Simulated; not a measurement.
# interstitial B in Si: molecular dynamics, part 2 of 3

Purpose: to see whether the interstitial stays in its void or moves on. The start is relaxed first. Runs: 80 steps of 1 fs under a Langevin thermostat at 600 K; 40 steps of 1.5 fs at constant energy, with velocities drawn for 840 K. The host cell (Fd-3m) has 16 atoms; the extra atom is the last.

DFT PBE+D3(BJ), plane waves, PAW, scalar-relativistic, collinear spin.

### 6 What the atoms did

The COD entry's cell or inner coordinates are ideal or old and differ from later refinements, so a difference from it is no clean test against experiment.

The trajectory, every 6 steps (energies from step 0); msd is the mean square displacement from the start, the centre of mass held:

| time (fs) | T (K) | potential energy change (meV/atom) | msd B (Å²) | msd Si (Å²) |
| --- | --- | --- | --- | --- |
| 0.0 | 565 | 0.0 | 0.000 | 0.000 |
| 6.0 | 411 | 11.7 | 0.011 | 0.001 |
| 12.0 | 411 | 24.6 | 0.023 | 0.003 |
| 18.0 | 348 | 33.1 | 0.035 | 0.006 |
| 24.0 | 464 | 37.7 | 0.049 | 0.009 |
| 30.0 | 298 | 49.3 | 0.056 | 0.011 |
| 36.0 | 444 | 56.8 | 0.060 | 0.014 |
| 42.0 | 679 | 45.7 | 0.058 | 0.016 |
| 48.0 | 706 | 40.9 | 0.055 | 0.018 |
| 54.0 | 570 | 47.4 | 0.048 | 0.022 |
| 60.0 | 702 | 55.8 | 0.058 | 0.028 |
| 66.0 | 468 | 63.3 | 0.068 | 0.033 |
| 72.0 | 517 | 64.4 | 0.076 | 0.035 |
| 78.0 | 463 | 62.2 | 0.075 | 0.038 |
| 80.0 | 481 | 61.5 | 0.070 | 0.039 |

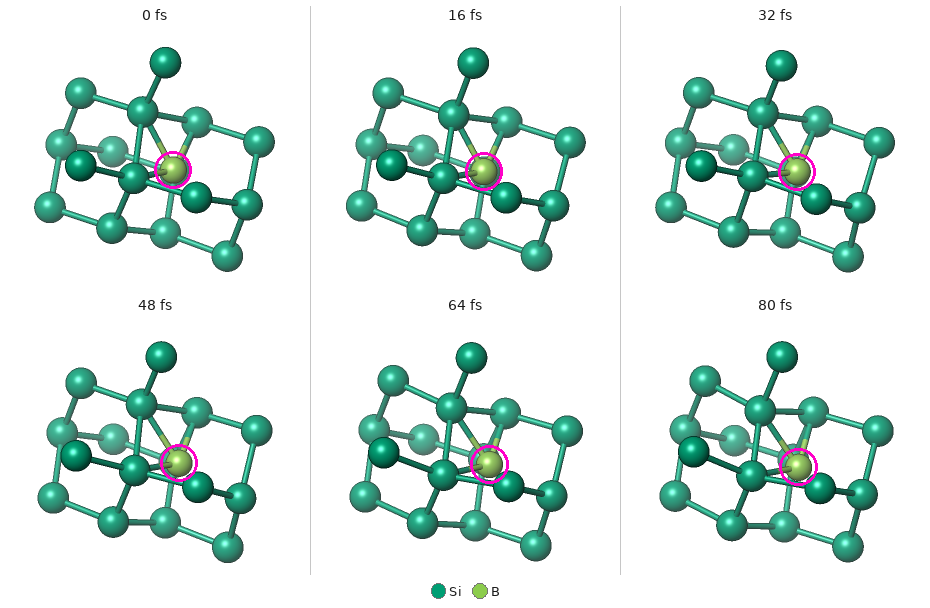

Six frames of the run, seen from a free direction. Each atom of the cell is drawn once, at one copy chosen for all pictures, so bonds across the cell's faces may be missing. Atoms are followed across the cell's faces. Sticks are the contacts of the first frame, kept unless stretched by 40 %.

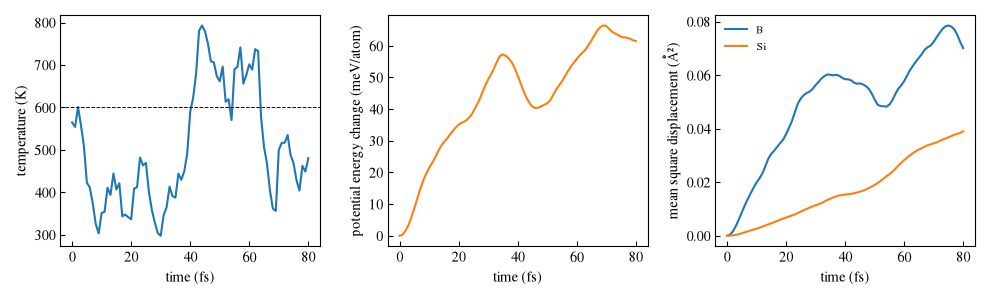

Time series of the run, each on its own scale. The dashed line is the set temperature.

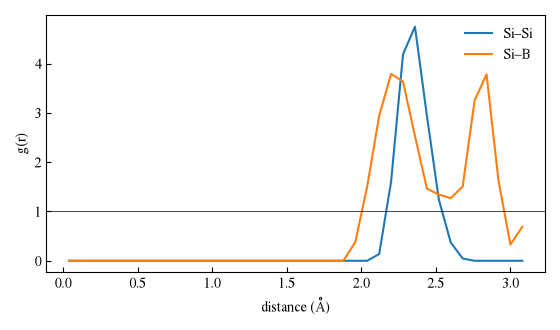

Pair distribution functions over the second half of the run, in bins of 0.08 Å, lightly smoothed, out to 3.1 Å.

First peaks of g(r) (not always the tallest), and, where a minimum follows, the mean number of second-named atoms round a first-named one up to the next minimum:

| pair | peak (Å) | height | minimum (Å) | neighbours |
| --- | --- | --- | --- | --- |
| Si–Si | 2.36 | 4.7 | 2.76 | 4.0 |
| Si–B | 2.20 | 3.8 | - | - |

### 7 Snapshots as a file

Positions (Å) and forces (eV/Å):

```xyz
17
Lattice="0.000 5.427 5.427 5.427 0.000 5.427 5.427 5.427 0.000" Properties=species:S:1:pos:R:3:forces:R:3 pbc="T T T" time_fs=13.0 T=394 dE=0.4511
Si    4.091    3.982    4.123   -0.058    0.515   -0.413
Si    2.752    2.746    2.675    0.153   -0.078    0.091
Si    6.781    6.853    4.012    0.088    0.123    0.856
Si    5.515    5.353    2.747    0.093   -0.102    1.102
Si    6.847    4.065    6.783   -1.259   -0.102    0.172
Si    5.417    2.671    5.459    0.846   -0.473    0.244
Si    9.534    6.704    6.814   -0.721    1.399    0.135
Si    8.117    5.355    5.416    0.780    0.067   -0.645
Si    4.050    6.790    6.775   -0.097   -0.381   -0.095
Si    2.740    5.415    5.375   -0.194   -0.440    0.764
Si    6.766    9.444    6.794    1.308    0.412   -0.221
Si    5.409    8.166    5.515   -0.229   -0.392   -0.921
Si    6.788    6.716    9.497   -0.723    0.261   -0.044
Si    5.373    5.409    8.109    0.762   -0.056   -0.105
Si    9.548    9.433    9.460   -0.219    0.477    0.705
Si    8.123    8.131    8.227    0.142   -0.694   -0.907
B     4.176    4.638    1.475   -0.674   -0.536   -0.718
17
Lattice="0.000 5.427 5.427 5.427 0.000 5.427 5.427 5.427 0.000" Properties=species:S:1:pos:R:3:forces:R:3 pbc="T T T" time_fs=27.0 T=359 dE=0.7289
Si    4.118    3.924    4.128    0.628    0.884   -0.026
Si    2.789    2.757    2.662   -0.499   -0.388    0.379
Si    6.774    6.806    4.028    0.506    1.357    1.186
Si    5.548    5.441    2.747   -0.671   -1.448    0.373
Si    6.827    4.059    6.797   -0.373    0.447    0.227
Si    5.495    2.638    5.559   -0.005    0.134   -0.876
Si    9.554    6.745    6.814   -1.271    0.468    0.422
Si    8.120    5.370    5.389    0.664   -0.181   -0.181
Si    3.997    6.732    6.770   -0.015    0.024    0.302
Si    2.774    5.390    5.393   -1.071   -0.645   -0.400
Si    6.805    9.421    6.810    0.848    1.186   -0.194
Si    5.351    8.170    5.653    0.010   -0.190   -1.882
Si    6.709    6.732    9.485    0.382   -0.332    0.372
Si    5.349    5.422    8.079    0.723   -0.398    0.281
Si    9.578    9.435    9.474   -0.442    0.042    0.542
Si    8.075    8.138    8.226    0.848   -0.676   -0.220
B     4.234    4.605    1.404   -0.261   -0.283   -0.305
17
Lattice="0.000 5.427 5.427 5.427 0.000 5.427 5.427 5.427 0.000" Properties=species:S:1:pos:R:3:forces:R:3 pbc="T T T" time_fs=40.0 T=590 dE=0.8609
Si    4.165    3.925    4.115    0.765    0.998    0.130
Si    2.827    2.813    2.647   -0.565   -0.935    0.285
Si    6.781    6.845    4.111    0.302    0.918    0.324
Si    5.609    5.386    2.723   -0.895   -0.650    0.514
Si    6.784    4.039    6.805    0.170    0.827    0.108
Si    5.469    2.639    5.600   -0.185   -0.115   -1.194
Si    9.519    6.766    6.857   -0.610   -0.394    0.357
Si    8.156    5.358    5.400    0.168   -0.068    0.123
Si    3.974    6.680    6.743   -0.025    0.660    1.278
Si    2.830    5.366    5.398   -1.871   -0.897   -1.362
Si    6.859    9.416    6.786    0.850    0.875   -0.198
Si    5.328    8.142    5.719    0.329    0.449   -2.123
Si    6.649    6.746    9.470    1.122   -0.244    0.699
Si    5.358    5.431    8.057    0.498   -0.486    0.284
Si    9.614    9.483    9.497   -0.593   -0.707    0.306
Si    8.102    8.113    8.206    0.662   -0.200    0.500
B     4.202    4.527    1.356   -0.123   -0.031   -0.030
17
Lattice="0.000 5.427 5.427 5.427 0.000 5.427 5.427 5.427 0.000" Properties=species:S:1:pos:R:3:forces:R:3 pbc="T T T" time_fs=53.0 T=619 dE=0.7834
Si    4.286    3.935    4.149   -0.836    0.207   -0.246
Si    2.823    2.757    2.662   -0.567    0.788    0.997
Si    6.810    6.956    4.204    0.226   -0.546   -0.485
Si    5.663    5.262    2.792   -0.497    0.728    0.129
Si    6.773    4.073    6.781    0.368   -0.003    0.139
Si    5.433    2.573    5.615    0.939    0.078   -1.148
Si    9.529    6.729    6.891    0.285   -0.801    0.618
Si    8.271    5.361    5.438   -1.347    0.423    0.105
Si    3.966    6.735    6.788   -0.054   -0.873   -0.027
Si    2.796    5.342    5.342   -0.345    0.297   -0.878
Si    6.923    9.466    6.719    0.085   -0.544    0.267
Si    5.318    8.132    5.652    0.653    1.059   -1.036
Si    6.687    6.726    9.403    1.434    0.687    1.383
Si    5.397    5.452    8.088   -0.097   -0.562   -0.640
Si    9.623    9.566    9.524   -0.222   -1.568   -0.399
Si    8.207    8.103    8.145   -0.355    0.514    0.838
B     4.169    4.485    1.374    0.328    0.116    0.386
17
Lattice="0.000 5.427 5.427 5.427 0.000 5.427 5.427 5.427 0.000" Properties=species:S:1:pos:R:3:forces:R:3 pbc="T T T" time_fs=67.0 T=405 dE=1.1022
Si    4.314    3.920    4.184   -1.701   -0.190   -0.262
Si    2.812    2.683    2.712   -0.489    2.172    0.458
Si    6.818    7.068    4.187    0.027   -1.714   -0.016
Si    5.667    5.191    2.881    0.338    1.126   -0.803
Si    6.795    4.171    6.761    0.580   -1.312    0.138
Si    5.458    2.575    5.602    1.649    0.011   -0.787
Si    9.653    6.670    6.939    0.142   -0.309    0.656
Si    8.335    5.386    5.483   -1.283    0.665   -0.304
Si    3.964    6.775    6.801    0.485   -1.471   -1.109
Si    2.756    5.332    5.281    0.582    1.098   -0.497
Si    7.011    9.473    6.710   -1.181   -0.173    0.204
Si    5.340    8.194    5.595    0.230    0.596    0.247
Si    6.807    6.798    9.335    0.050    0.007    0.986
Si    5.407    5.433    8.054   -0.260    0.251    0.561
Si    9.576    9.507    9.520    0.235   -0.336   -1.000
Si    8.272    8.164    8.050    0.193   -0.506    1.030
B     4.199    4.432    1.374    0.401    0.086    0.499
17
Lattice="0.000 5.427 5.427 5.427 0.000 5.427 5.427 5.427 0.000" Properties=species:S:1:pos:R:3:forces:R:3 pbc="T T T" time_fs=80.0 T=481 dE=1.0453
Si    4.291    3.874    4.225   -1.574    0.568   -0.853
Si    2.808    2.684    2.740    0.313    1.302   -0.490
Si    6.806    7.071    4.187    0.176   -1.852    0.005
Si    5.661    5.199    2.920    0.641    0.267   -0.651
Si    6.853    4.165    6.785   -0.203   -1.195    0.349
Si    5.480    2.590    5.578    2.122   -0.565   -0.084
Si    9.768    6.642    7.019   -0.250   -0.184   -0.246
Si    8.296    5.436    5.515   -0.299    0.589   -0.417
Si    4.022    6.724    6.759   -0.203   -0.149   -0.408
Si    2.787    5.357    5.276    0.308    0.307   -0.053
Si    7.025    9.407    6.699   -0.928    0.831    0.227
Si    5.373    8.219    5.574   -0.563    0.485    0.237
Si    6.917    6.790    9.315   -1.284   -0.465    0.784
Si    5.333    5.379    8.060    1.238    0.536    0.472
Si    9.528    9.502    9.491   -0.081   -0.318   -0.037
Si    8.306    8.117    8.020    0.406   -0.241    0.872
B     4.127    4.376    1.430    0.181    0.082    0.294
```

On run 1: Against a set 600 K the second half averages 597 K, going from 590 to 481 K over that half. The farthest move is 0.30 Å, against a mean nearest distance of 2.3 Å at the start: no atom has changed site so far. The interstitial B17 strays up to 0.29 Å from where this run began and ends 0.27 Å from it (the host's drift taken out), so it has kept its site.

### 8 Run 2

40 steps of 1.5 fs at constant energy, with velocities drawn for 840 K, starting from the last frame of an earlier run, with new velocities.

input.yaml reads:

```yaml
accuracy: low
crystal:
  lattice:
    - [0.0, 5.42712, 5.42712]
    - [5.42712, 0.0, 5.42712]
    - [5.42712, 5.42712, 0.0]
  atoms:
    - { symbol: Si, position: [0.35080889, 0.42766242, 0.36292873] }
    - { symbol: Si, position: [0.24110364, 0.26385084, 0.25353697] }
    - { symbol: Si, position: [0.41018412, 0.3613603, 0.89274296] }
    - { symbol: Si, position: [0.22636626, 0.31164491, 0.73151143] }
    - { symbol: Si, position: [0.37746353, 0.8727784, 0.38992277] }
    - { symbol: Si, position: [0.24767287, 0.7801458, 0.2295126] }
    - { symbol: Si, position: [0.35863155, 0.93473114, 0.86514817] }
    - { symbol: Si, position: [0.24459824, 0.77157934, 0.75702595] }
    - { symbol: Si, position: [0.87162833, 0.37379011, 0.36736148] }
    - { symbol: Si, position: [0.72291834, 0.24928629, 0.26417993] }
    - { symbol: Si, position: [0.8365825, 0.39769097, 0.89677171] }
    - { symbol: Si, position: [0.77571681, 0.25144458, 0.73866217] }
    - { symbol: Si, position: [0.846503, 0.86985954, 0.40461051] }
    - { symbol: Si, position: [0.74684851, 0.73831308, 0.24426327] }
    - { symbol: Si, position: [0.87197842, 0.8768634, 0.8787731] }
    - { symbol: Si, position: [0.72149135, 0.75629897, 0.77414689] }
    - { symbol: B, position: [0.15461929, 0.10881943, 0.65162345], spin: 1.0 }
magnetization:
  spin_polarized: true
basis:
  ecutwfc: 420.0
kpoints:
  mp_grid: { grid: [2, 2, 2] }
hamiltonian:
  xc: pbe
  dispersion: d3bj
scf:
  occupations: { method: fermi_dirac, width: 0.05 }
  lower_state_search: "off"
md:
  timestep: 1.5
  n_steps: 40
  ensemble: nve
  temperature: 840.0
  initial_velocities: maxwell_boltzmann
  seed: 431275
```

The run is started by

```bash
dft run input.yaml --threads 1 --pin off --max-ram 3072MiB --backend cpu --events-out ev --progress --plain --runs-dir out
```

Log (excerpt; [...] marks lines left out):

```text
Warning: md: disabling space-group detection — thermal motion breaks the input geometry's symmetry, so no spatial operation reduces the k-mesh or symmetrises the density; time reversal is kept, so that k and −k are solved as one point where they differ and the mesh holds both, and exact [...]
Warning: RAYON_NUM_THREADS=1 ignored (pool sized by the plan → 1); use --threads N
[...]
Pseudopotentials: kind: paw
Pseudopotential: Si, paw, valence charge 4, recommended cutoff 420 eV (normal), Si.paw
Pseudopotential: B, paw, valence charge 3, recommended cutoff 420 eV (normal), B.paw
[...]
spin=Collinear: Resta preconditioning applied to the charge; magnetization (m = ρ↑ − ρ↓) channel mixes plain (no charge-response kernel on spin).
[...]
spin=Collinear: Kerker preconditioning applied to the charge; magnetization (m = ρ↑ − ρ↓) channel mixes plain (no charge-response kernel on spin).
[...]
spin-set hold released at iteration 7 (site moments contracting): the magnetisation degrees of freedom join the quasi-Newton model from the next iteration; the mixer history was flushed
[...]
SCF iter  15: F=-10328.356445 eV  HF=-10328.356445 eV  |F-HF|=1.09e-11  |Δ(HF+E_count)|=  5.60e-10  Δρ=5.94e-8 (↑5.63e-8 ↓5.94e-8)  dr2=6.98e-11  dr2_m=4.62e-12  M=0.000 μB ∫|m|=0.000 μB  ethr=1.01e-12  ⟨swp⟩=1.0  Hψ=2118  notcnv=0
```

### 9 The output, continued: dynamics from the last frame of the run before

The log, continued (excerpt; [...] marks lines left out):

```text
WARN: the starting moments were not kept: the SCF closed with an absolute magnetisation of 8.5e-6 μB, where they sum to 1 μB in size (1 site). That is at most 0.1 of that sum. Measured as dr2_m measures the in/out step, that magnetisation stands 3.0e-12 eV from none, at or under the [...]
md step     0: t =     0.00 fs  T =   840.0 K  F+E_penalty+E_count = -10328.35644527 eV  E_kin = 1.737254 eV  conserved = -10326.61919089 eV  (15 SCF iters)
[...]
  atom   1  Si     0.65063034     0.14408542     0.51973222
  atom   2  Si    -1.38129720     0.48893082     0.12339321
  atom   3  Si    -0.06912097     0.84010392     0.16067343
  atom   4  Si    -0.52997860     0.49875007    -0.21251072
  atom   5  Si     0.00989499    -0.82913556    -1.43381687
  atom   6  Si    -0.82107191     1.10004558     1.91490766
  atom   7  Si     0.64982072     0.74190601     0.17846929
  atom   8  Si    -0.14934950    -0.10613281     0.58145779
[...]
--- MD trajectory: 40 steps, t = 0.0 → 60.0 fs ---
  final state: T = 692.0 K   F+E_penalty+E_count = -10328.05106014 eV   E_kin = 1.431076 eV
  conserved energy: peak-to-peak 2.816e-3 eV (1.657e-4 eV/atom) over 60.0 fs
```

It took 13 min on 1 thread of Arm Neoverse V1, shared host; peak memory 0.68 GiB.

### 10 The trajectory

The trajectory, every 2 steps (energies from step 0); msd is the mean square displacement from the start, the centre of mass held:

| time (fs) | T (K) | potential energy change (meV/atom) | total energy change (meV/atom) | msd B (Å²) | msd Si (Å²) |
| --- | --- | --- | --- | --- | --- |
| 0.0 | 840 | 0.0 | 0.00 | 0.000 | 0.000 |
| 3.0 | 802 | 4.7 | 0.02 | 0.001 | 0.001 |
| 6.0 | 758 | 10.0 | 0.04 | 0.004 | 0.002 |
| 9.0 | 719 | 14.7 | 0.05 | 0.010 | 0.005 |
| 12.0 | 692 | 18.1 | 0.06 | 0.018 | 0.009 |
| 15.0 | 678 | 19.7 | 0.05 | 0.029 | 0.013 |
| 18.0 | 677 | 19.8 | 0.04 | 0.042 | 0.018 |
| 21.0 | 686 | 18.8 | 0.04 | 0.058 | 0.023 |
| 24.0 | 701 | 16.9 | 0.04 | 0.077 | 0.029 |
| 27.0 | 724 | 14.2 | 0.03 | 0.098 | 0.034 |
| 30.0 | 748 | 11.2 | 0.01 | 0.119 | 0.040 |
| 33.0 | 764 | 9.2 | -0.02 | 0.141 | 0.046 |
| 36.0 | 756 | 10.2 | -0.04 | 0.160 | 0.053 |
| 39.0 | 715 | 15.2 | -0.04 | 0.175 | 0.059 |
| 42.0 | 646 | 23.6 | 0.00 | 0.184 | 0.065 |
| 45.0 | 570 | 32.9 | 0.06 | 0.186 | 0.071 |
| 48.0 | 517 | 39.4 | 0.11 | 0.181 | 0.077 |
| 51.0 | 509 | 40.4 | 0.12 | 0.170 | 0.082 |
| 54.0 | 552 | 35.2 | 0.08 | 0.155 | 0.085 |
| 57.0 | 623 | 26.4 | 0.01 | 0.138 | 0.088 |
| 60.0 | 692 | 18.0 | -0.05 | 0.121 | 0.091 |

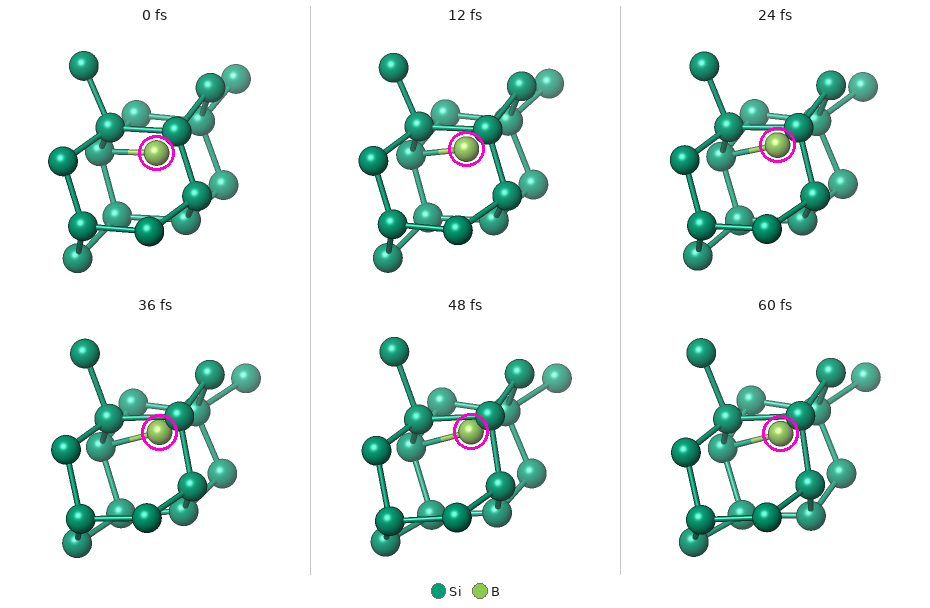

The system at six times, viewed slightly off an axis. Each atom of the cell is drawn once, at one copy chosen for all pictures, so bonds across the cell's faces may be missing. Atoms are followed across the cell's faces. Sticks are the contacts of the first frame, kept unless stretched by 40 %.

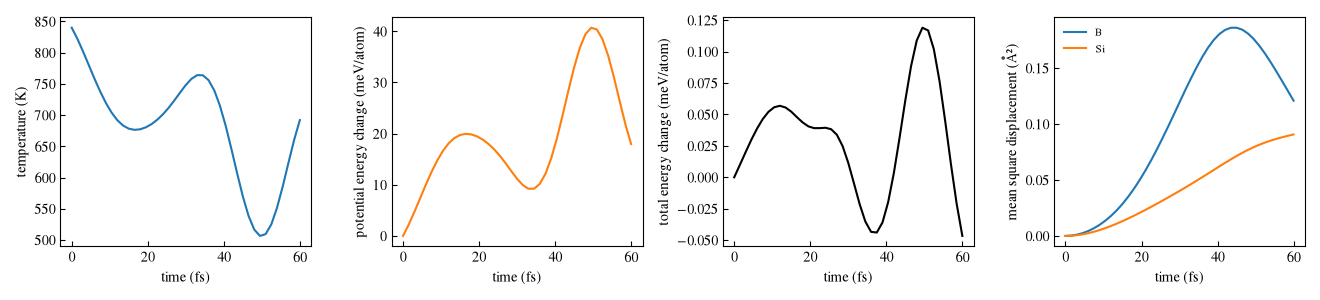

Traces against time; each panel has its own scale.

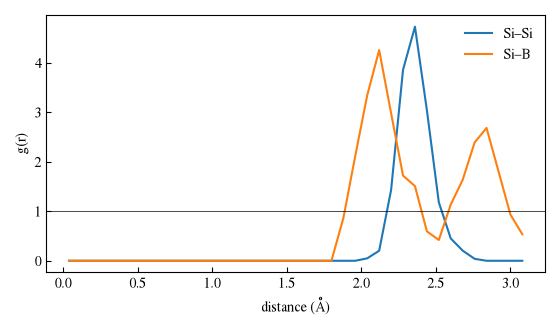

Pair distribution functions over the second half of the run, in bins of 0.08 Å, lightly smoothed, out to 3.1 Å.

First peaks of g(r) (not always the tallest), and, where a minimum follows, the mean number of second-named atoms round a first-named one up to the next minimum:

| pair | peak (Å) | height | minimum (Å) | neighbours |
| --- | --- | --- | --- | --- |
| Si–Si | 2.36 | 4.7 | 2.84 | 4.0 |
| Si–B | 2.12 | 4.3 | 2.52 | 0.2 |

(Part 2 of 3 ends here.)
